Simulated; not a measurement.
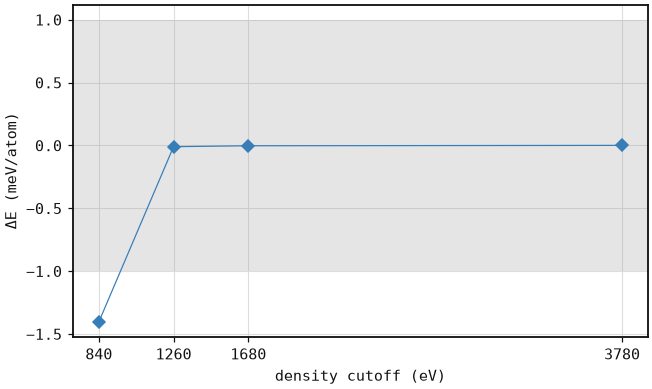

One cell, run at 4 values of the density cutoff.
In3Se (Pm-3m, 4 atoms in the cell); DFT PBE, scalar-relativistic, plane waves, PAW; cutoff 420 eV, 10×10×10 k-mesh, Gaussian smearing of 0.1 eV.
ΔE is the free energy less its value at the largest setting, 3780 eV.
Dashed lines or grey bands mark the tolerance: 1 meV/atom.

What is enough for the free energy to 1 meV/atom?

Answer. The free energy is within 1 meV/atom of the largest setting's value from 1260 eV on. It is off by −1.4 meV/atom at 840 eV.

Timing: 4 timed runs behind this (PBE single point) needed 8.4 to 15 s of wall time each, on one thread of Intel Xeon Platinum 8488C (Sapphire Rapids). Shared hosts; development build.
